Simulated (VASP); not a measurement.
SiO$_{2}$: Born-charge calculation (part 1 of 3)

The run: Born-charge calculation of SiO$_{2}$ (P4₂/mnm, 6 atoms in the cell). Method and program: Kohn-Sham DFT of a periodic cell, LDA, VASP PAW LDA potentials, recommended, no spin polarisation (VASP 6.6.1).

The structure derives from an entry of the Crystallography Open Database.

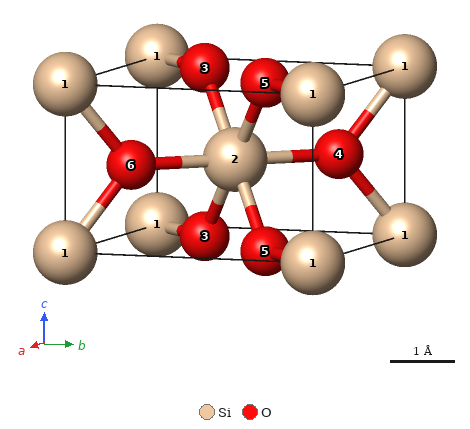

Figure 1. The structure (ball-and-stick view of the cell of the calculation, seen slightly off an axis; atoms are numbered from 1 in the order of the input). Near neighbours in the crystal (not all of them lie inside the picture): Si has 6 O at 1.76 to 1.79 Å; O has 3 Si at 1.76 to 1.79 Å.

INCAR
```
PREC = Accurate
ENCUT = 600
EDIFF = 1E-8
ISMEAR = 0
SIGMA = 0.02
LREAL = False
LASPH = True
NELM = 60
ALGO = Normal
ISIF = 2
LWAVE = False
LCHARG = False
GGA = CA
LEPSILON = True
IBRION = 8
NSW = 1
```

KPOINTS
```
Automatic mesh
0
Gamma
  2 2 4
```

POSCAR
```
SiO2
1.0
    4.1540100000      0.0000000000      0.0000000000
    0.0000000000      4.1540100000      0.0000000000
    0.0000000000      0.0000000000      2.6659500000
Si O
2 4
Direct
    0.0000000000      0.0000000000      0.0000000000
    0.5000000000      0.5000000000      0.5000000000
    0.3053900000      0.3053900000      0.0000000000
    0.1946100000      0.8053900000      0.5000000000
    0.6946100000      0.6946100000      0.0000000000
    0.8053900000      0.1946100000      0.5000000000
```

Run on 1 thread of Intel Xeon (Sapphire Rapids), 64 GiB of memory available, shared host.

Launch command:
```bash
cat potpaw_LDA.64/Si/POTCAR potpaw_LDA.64/O/POTCAR > POTCAR
mpirun -np 1 vasp_std > vasp.out
```

OSZICAR
```
N       E                     dE             d eps       ncg     rms          rms(c)
DAV:   1     0.178862307932E+03    0.17886E+03   -0.20037E+04   360   0.175E+03
DAV:   2    -0.492506424231E+02   -0.22811E+03   -0.22218E+03   488   0.348E+02
DAV:   3    -0.568268452699E+02   -0.75762E+01   -0.75540E+01   432   0.671E+01
DAV:   4    -0.568902724707E+02   -0.63427E-01   -0.63370E-01   428   0.682E+00
DAV:   5    -0.568910111365E+02   -0.73867E-03   -0.73862E-03   412   0.703E-01    0.181E+01
DAV:   6    -0.520583487075E+02    0.48327E+01   -0.19261E+01   396   0.307E+01    0.857E+00
DAV:   7    -0.519910732318E+02    0.67275E-01   -0.55212E-01   424   0.509E+00    0.308E+00
DAV:   8    -0.519611607491E+02    0.29912E-01   -0.19027E-02   404   0.143E+00    0.108E+00
DAV:   9    -0.519560968147E+02    0.50639E-02   -0.48339E-03   420   0.681E-01    0.233E-01
DAV:  10    -0.519561078692E+02   -0.11055E-04   -0.21436E-04   420   0.139E-01    0.557E-02
[... 134 further cycles ...]
RMM:   4    -0.350814367121E+00   -0.22781E-02   -0.97945E-04   511   0.206E-01    0.228E-02
RMM:   5    -0.350741072479E+00    0.73295E-04   -0.37430E-05   601   0.434E-02    0.324E-03
RMM:   6    -0.350761860623E+00   -0.20788E-04   -0.96904E-07   612   0.518E-03    0.988E-04
RMM:   7    -0.350762509621E+00   -0.64900E-06    0.44384E-07   622   0.951E-04    0.144E-04
RMM:   8    -0.350762028522E+00    0.48110E-06   -0.93732E-08   622   0.162E-04    0.666E-05
RMM:   9    -0.350762148937E+00   -0.12042E-06    0.11662E-08   604   0.542E-05    0.117E-05
RMM:  10    -0.350762453217E+00   -0.30428E-06   -0.12276E-08   575   0.294E-05    0.397E-06
RMM:  11    -0.350762416636E+00    0.36581E-07    0.10325E-08   592   0.127E-05    0.471E-07
RMM:  12    -0.350762411281E+00    0.53547E-08    0.27431E-07   414   0.876E-06    0.110E-07
RMM:  13    -0.350762411155E+00    0.12652E-09    0.11757E-07   352   0.852E-06    0.639E-08
 Linear response finished
```

Parts of OUTCAR
```
PREC = Accurate
   ENCUT = 600
   EDIFF = 1E-8
   ISMEAR = 0
   LREAL = False
   LASPH = True
   NELM = 60
   ISIF = 2
   GGA = CA
   LEPSILON = True
   IBRION = 8
   NSW = 1

 ion  position               nearest neighbor table
   1  0.000  0.000  0.000-   4 1.76   6 1.76   4 1.76   6 1.76   5 1.79   3 1.79
   2  0.500  0.500  0.500-   3 1.76   5 1.76   3 1.76   5 1.76   4 1.79   6 1.79
   3  0.305  0.305  0.000-   2 1.76   2 1.76   1 1.79
   4  0.195  0.805  0.500-   1 1.76   1 1.76   2 1.79
   5  0.695  0.695  0.000-   2 1.76   2 1.76   1 1.79
   6  0.805  0.195  0.500-   1 1.76   1 1.76   2 1.79

  LATTYP: Found a simple tetragonal cell.
 ALAT       =     4.1540100000
 C/A-ratio  =     0.6417774632

  Lattice vectors:

 A1 = (   4.1540100000,   0.0000000000,   0.0000000000)
 A2 = (   0.0000000000,   4.1540100000,   0.0000000000)
 A3 = (   0.0000000000,   0.0000000000,   2.6659500000)

Analysis of symmetry for initial positions (statically):
=====================================================================
 Subroutine PRICEL returns:
 Original cell was already a primitive cell.

 Routine SETGRP: Setting up the symmetry group for a
 simple tetragonal supercell.

 Subroutine GETGRP returns: Found 16 space group operations
 (whereof  8 operations were pure point group operations)
 out of a pool of 16 trial point group operations.

The static configuration has the point symmetry D_2h.
 The point group associated with its full space group is D_4h.

Analysis of symmetry for dynamics (positions and initial velocities):
=====================================================================
 Subroutine PRICEL returns:
 Original cell was already a primitive cell.

 Routine SETGRP: Setting up the symmetry group for a
 simple tetragonal supercell.

 Subroutine GETGRP returns: Found 16 space group operations
 (whereof  8 operations were pure point group operations)
 out of a pool of 16 trial point group operations.

The dynamic configuration has the point symmetry D_2h.
 The point group associated with its full space group is D_4h.

 Subroutine INISYM returns: Found 16 space group operations
 (whereof  8 operations are pure point group operations),
 and found     1 'primitive' translations

----------------------------------------------------------------------------------------

                                     Primitive cell

  volume of cell :      46.0031

  direct lattice vectors                    reciprocal lattice vectors
     4.154010000  0.000000000  0.000000000     0.240731245  0.000000000  0.000000000
     0.000000000  4.154010000  0.000000000     0.000000000  0.240731245  0.000000000
     0.000000000  0.000000000  2.665950000     0.000000000  0.000000000  0.375100808

  length of vectors
     4.154010000  4.154010000  2.665950000     0.240731245  0.240731245  0.375100808

  position of ions in fractional coordinates (direct lattice)
     0.000000000  0.000000000  0.000000000
     0.500000000  0.500000000  0.500000000
     0.305390000  0.305390000  0.000000000
     0.194610000  0.805390000  0.500000000
     0.694610000  0.694610000  0.000000000
     0.805390000  0.194610000  0.500000000

  ion indices of the primitive-cell ions
   primitive index   ion index
                 1           1
                 2           2
                 3           3
                 4           4
                 5           5
                 6           6

----------------------------------------------------------------------------------------

 KPOINTS: Automatic mesh

Automatic generation of k-mesh.
 Grid dimensions read from file:
 generate k-points for:    2    2    4

 Generating k-lattice:

  Cartesian coordinates                     Fractional coordinates (reciprocal lattice)
     0.120365623  0.000000000  0.000000000     0.500000000  0.000000000  0.000000000
     0.000000000  0.120365623  0.000000000     0.000000000  0.500000000  0.000000000
     0.000000000  0.000000000  0.093775202     0.000000000  0.000000000  0.250000000

  Length of vectors
     0.120365623  0.120365623  0.093775202

  Shift w.r.t. Gamma in fractional coordinates (k-lattice)
     0.000000000  0.000000000  0.000000000

 Subroutine IBZKPT returns following result:
 ===========================================

 Found      9 irreducible k-points:

 Following reciprocal coordinates:
            Coordinates               Weight
  0.000000  0.000000  0.000000      1.000000
  0.500000  0.000000  0.000000      2.000000
  0.500000  0.500000  0.000000      1.000000
  0.000000  0.000000  0.250000      2.000000
  0.500000  0.000000  0.250000      4.000000
  0.500000  0.500000  0.250000      2.000000
  0.000000  0.000000  0.500000      1.000000
  0.500000  0.000000  0.500000      2.000000
  0.500000  0.500000  0.500000      1.000000
   k-points           NKPTS =      9   k-points in BZ     NKDIM =      9   number of bands    NBANDS=     20
   number of dos      NEDOS =    301   number of ions     NIONS =      6
   total plane-waves  NPLWV =  31104
   dimension x,y,z NGX =    36 NGY =   36 NGZ =   24
   dimension x,y,z NGXF=    72 NGYF=   72 NGZF=   48
   ions per type =               2   4
   NGX,Y,Z   is equivalent  to a cutoff of  14.41, 14.41, 14.97 a.u.
   NGXF,Y,Z  is equivalent  to a cutoff of  28.81, 28.81, 29.93 a.u.
 SYSTEM =  unknown system
   PREC   = accura    normal or accurate (medium, high low for compatibility)
   ISTART =      0    job   : 0-new  1-cont  2-samecut
   ICHARG =      2    charge: 1-file 2-atom 10-const
   ISPIN  =      1    spin polarized calculation?
   LNONCOLLINEAR =      F non collinear calculations
   LSORBIT =      F    spin-orbit coupling
   LASPH  =      T    aspherical Exc in radial PAW
   ENCUT  =  600.0 eV  44.10 Ry    6.64 a.u.   8.30  8.30  5.32*2*pi/ulx,y,z
   NELM   =     60;   NELMIN=  2; NELMDL= -5     # of ELM steps
   EDIFF  = 0.1E-07   stopping-criterion for ELM
   LREAL  =      F    real-space projection
   EDIFFG = 0.1E-06   stopping-criterion for IOM
   NSW    =      1    number of steps for IOM
   IBRION =      8    ionic relax: 0-MD 1-quasi-New 2-CG
   NFREE  =      0    steps in history (QN), initial steepest desc. (CG)
   ISIF   =      2    stress and relaxation
   ISYM   =      2    0-nonsym 1-usesym 2-fastsym
   POTIM  = 0.5000    time-step for ionic-motion
   TEBEG  =    0.0;   TEEND  =   0.0 temperature during run
   PSTRESS=    0.0 pullay stress
   NELECT =      32.0000    total number of electrons
   NUPDOWN=      -1.0000    fix difference up-down
   EMIN   =  10.00;   EMAX   =-10.00  energy-range for DOS
   EFERMI =   0.00;   METHOD = LEGACY
   ISMEAR =     0;   SIGMA  =   0.02  broadening in eV -4-tet -1-fermi 0-gaus
   EFERMI_NEDOS =   21; number of points for ismear=-14 and -15
   IALGO  =     38    algorithm
   IMIX   =      4    mixing-type and parameters
     AMIX     =   0.40;   BMIX     =  1.00
     AMIX_MAG =   1.60;   BMIX_MAG =  1.00
  volume/ion in A,a.u.               =       7.67        51.74
  Fermi-wavevector in a.u.,A,eV,Ry     =   1.450538  2.741119 28.627484  2.104061
  Thomas-Fermi vector in A             =   2.568139
   LORBIT       =      0    0 simple, 1 ext, 2 COOP (PROOUT), +10 PAW based schemes
   GGA     = CA    functional components
   LHFCALC =     F    Hartree Fock is set to
   AEXX    =    0.0000 exact exchange contribution
   IVDW    =     0    specifies the selected vdW correction
   LEPSILON=     T    determine dielectric tensor
   LRPA    =     F    only Hartree local field effects (RPA)
 non-spin polarized calculation
 Gauss-broadening in eV      SIGMA  =   0.02
  energy-cutoff  :      600.00
  volume of cell :       46.00
 maximum number of plane-waves:      1556
 NGX is ok and might be reduce to    36
   NGX = 17   NGY = 17   NGZ = 11

--------------------------------------- Ionic step        1  -------------------------------------------

 number of electron      31.9999996 magnetization

 E-fermi :   8.4234     XC(G=0): -12.7964     alpha+bet :-17.0926

 val. band max:        8.2888220166   @ k =   0.0000   0.0000   0.0000
 cond. band min:      14.0663600062   @ k =   0.0000   0.0000   0.0000
 fundamental gap:      5.7775379896
 Fermi energy:         8.4234189472

 k-point     1 :       0.0000    0.0000    0.0000
  band No.  band energies     occupation
      1     -14.2592      2.00000
      2     -10.4455      2.00000
      3     -10.4455      2.00000
      4     -10.1633      2.00000
      5      -2.7495      2.00000
      6       1.6999      2.00000
      7       1.6999      2.00000
      8       1.7674      2.00000
      9       2.7114      2.00000
     10       3.0674      2.00000
     11       5.0462      2.00000
     12       5.0462      2.00000
     13       5.7247      2.00000
     14       7.3809      2.00000
     15       7.3809      2.00000
     16       8.2888      2.00000
     17      14.0664      0.00000
     18      14.6889      0.00000
     19      16.6073      0.00000
     20      16.6073      0.00000

 k-point     2 :       0.5000    0.0000    0.0000
  band No.  band energies     occupation
      1     -12.9671      2.00000
      2     -12.9671      2.00000
      3      -9.8841      2.00000
      4      -9.8841      2.00000
      5      -1.2188      2.00000
      6      -1.2188      2.00000
      7       3.6313      2.00000
      8       3.6313      2.00000
      9       3.6479      2.00000
     10       3.6479      2.00000
     11       4.2675      2.00000
     12       4.2675      2.00000
     13       5.5216      2.00000
     14       5.5216      2.00000
     15       7.1999      2.00000
     16       7.1999      2.00000
     17      15.9978      0.00000
     18      15.9978      0.00000
     19      17.1725      0.00000
     20      17.1725      0.00000

 k-point     3 :       0.5000    0.5000    0.0000
  band No.  band energies     occupation
      1     -12.4102      2.00000
      2     -12.4102      2.00000
      3     -10.8602      2.00000
      4     -10.8602      2.00000
      5       0.3382      2.00000
      6       0.3382      2.00000
      7       2.2660      2.00000
      8       2.2660      2.00000
      9       4.1233      2.00000
     10       4.1233      2.00000
     11       4.9053      2.00000
     12       4.9053      2.00000
     13       5.5017      2.00000
     14       5.5017      2.00000
     15       5.9387      2.00000
     16       5.9387      2.00000
     17      15.6557      0.00000
     18      15.6557      0.00000
     19      18.1940      0.00000
     20      18.1940      0.00000

 k-point     4 :       0.0000    0.0000    0.2500
  band No.  band energies     occupation
      1     -13.4323      2.00000
      2     -10.1970      2.00000
      3     -10.0499      2.00000
      4     -10.0499      2.00000
      5      -2.5248      2.00000
      6       1.3186      2.00000
      7       1.6451      2.00000
      8       2.3589      2.00000
      9       2.3589      2.00000
     10       2.6776      2.00000
     11       2.9299      2.00000
     12       2.9299      2.00000
     13       3.8611      2.00000
     14       6.7212      2.00000
     15       6.7212      2.00000
     16       7.4391      2.00000
     17      15.8208      0.00000
     18      17.9791      0.00000
     19      18.2316      0.00000
     20      19.4096      0.00000

 k-point     5 :       0.5000    0.0000    0.2500
  band No.  band energies     occupation
      1     -12.2672      2.00000
      2     -12.2672      2.00000
      3      -9.7392      2.00000
      4      -9.7392      2.00000
      5      -0.5963      2.00000
      6      -0.5963      2.00000
      7       0.4617      2.00000
      8       0.4617      2.00000
      9       2.8354      2.00000
     10       2.8354      2.00000
     11       4.7728      2.00000
     12       4.7728      2.00000
     13       5.3399      2.00000
     14       5.3399      2.00000
     15       6.8075      2.00000
     16       6.8075      2.00000
     17      17.3781      0.00000
     18      17.3781      0.00000
     19      18.7437      0.00000
     20      18.7437      0.00000

 [... the levels of 3 k-points are left out ...]

 k-point     9 :       0.5000    0.5000    0.5000
  band No.  band energies     occupation
      1     -11.0687      2.00000
      2     -11.0687      2.00000
      3      -9.8506      2.00000
      4      -9.8506      2.00000
      5      -2.7071      2.00000
      6      -2.7071      2.00000
      7      -0.1414      2.00000
      8      -0.1414      2.00000
      9       3.6712      2.00000
     10       3.6712      2.00000
     11       3.6989      2.00000
     12       3.6989      2.00000
     13       6.4953      2.00000
     14       6.4953      2.00000
     15       6.6836      2.00000
     16       6.6836      2.00000
     17      15.4353      0.00000
     18      15.4353      0.00000
     19      19.1602      0.00000
     20      19.1602      0.00000

  FORCE on cell =-STRESS in cart. coord.  units (eV):
  Direction    XX          YY          ZZ          XY          YZ          ZX
  --------------------------------------------------------------------------------------
  -------------------------------------------------------------------------------------
  Total       -0.0052059     -0.0052059      0.0357433     -0.0000000      0.0000000      0.0000000
  in kB       -0.1813095     -0.1813095      1.2448547     -0.0000000      0.0000000      0.0000000
  external PRESSURE =       0.2940786 kB  Pullay stress =       0.0000000 kB

 VOLUME and BASIS-vectors are now :
 -----------------------------------------------------------------------------
  energy-cutoff  :      600.00
  volume of cell :       46.00
      direct lattice vectors                 reciprocal lattice vectors
     4.154010000  0.000000000  0.000000000     0.240731245  0.000000000  0.000000000
     0.000000000  4.154010000  0.000000000     0.000000000  0.240731245  0.000000000
     0.000000000  0.000000000  2.665950000     0.000000000  0.000000000  0.375100808

 POSITION                                       TOTAL-FORCE (eV/Angst)
 -----------------------------------------------------------------------------------
      0.00000      0.00000      0.00000         0.000000     -0.000000     -0.000000
      2.07701      2.07701      1.33298         0.000000     -0.000000     -0.000000
      1.26859      1.26859      0.00000         0.012273      0.012273     -0.000000
      0.80841      3.34560      1.33298        -0.012273      0.012273     -0.000000
      2.88542      2.88542      0.00000        -0.012273     -0.012273      0.000000
      3.34560      0.80841      1.33298         0.012273     -0.012273      0.000000
 -----------------------------------------------------------------------------------
    total drift:                                0.000000      0.000000     -0.000000

  FREE ENERGIE OF THE ION-ELECTRON SYSTEM (eV)
  ---------------------------------------------------
  free  energy   TOTEN  =       -51.9560997042 eV

  energy  without entropy=      -51.9560997042  energy(sigma->0) =      -51.95609970

 HEAD OF MICROSCOPIC STATIC DIELECTRIC TENSOR (INDEPENDENT PARTICLE, excluding Hartree and local field effects)
 ------------------------------------------------------
           3.534783     0.000000     0.000000
          -0.000000     3.534783     0.000000
           0.000000     0.000000     3.795333
 ------------------------------------------------------

 Free energy of the ion-electron system (eV)
  ---------------------------------------------------
  ---------------------------------------------------
  free energy    TOTEN  =        -0.32546974 eV

  energy without entropy =       -0.32546974

------------------------ aborting loop because EDIFF is reached ----------------------------------------

--------------------------------------- Ionic step        2  -------------------------------------------

------------------------ aborting loop because EDIFF is reached ----------------------------------------
```

Cost: the VASP run behind this (6 atoms in its input) took 77 s (wall time) on one MPI rank of Intel Xeon Platinum 8488C (Sapphire Rapids). The machine was shared with other jobs, which can slow a run.
